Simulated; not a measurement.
# Density of states and valence spectrum of 1T-CdBr₂ monolayer

1T-CdBr₂ monolayer; a = 3.950 Å in the plane. Calculated with the PBEsol functional (a plane-wave cutoff of 420 eV and 12 × 12 × 1 k-points). Each shell's density of states is weighted with its atomic cross section and its angular factor (linearly polarised light, analyser at 0°) and broadened (Gaussian of 0.3 eV, Lorentzian of 0.1 eV growing by 0.08 eV per eV of depth). Atoms further below the surface count less.

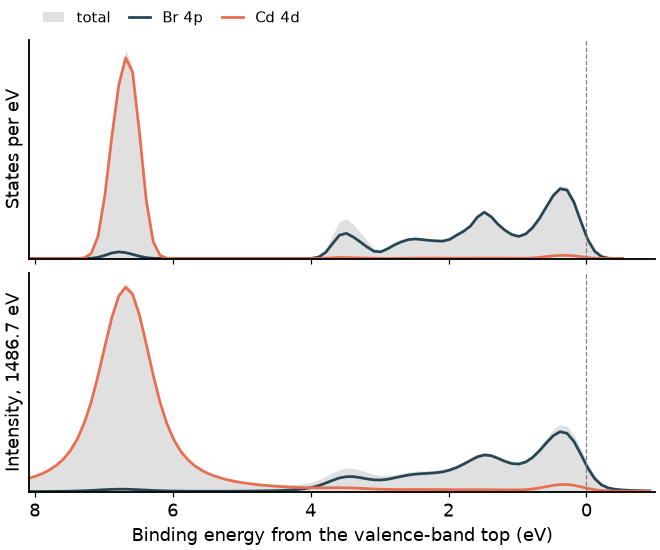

Of the filled states in the plot 45 % are Cd 4d, but they give 69 % of the intensity that these states yield at 1486.7 eV, since their cross section per electron is the larger one. In the plot the spectrum peaks at 0.4 eV (Br 4p, 89 %), 1.5 eV (Br 4p, 93 %), 3.5 eV (Br 4p, 64 %) and 6.7 eV (Cd 4d, 98 %). Deeper filled states (mostly Br 4s, near 13.4 eV) aren't shown.

The levels are Kohn–Sham ones, so measured peaks can lie elsewhere, and satellites and background are missing. PBEsol puts filled localised shells such as Cd 4d too high; measured ones lie deeper as a rule.

Run time: 4 s on 4 threads of Intel Xeon Platinum 8488C (Sapphire Rapids), shared host (SCF, states at listed k-points and DOS, PBEsol, CdBr2, 3 atoms, k-mesh 12×12×1, cutoff 420 eV).
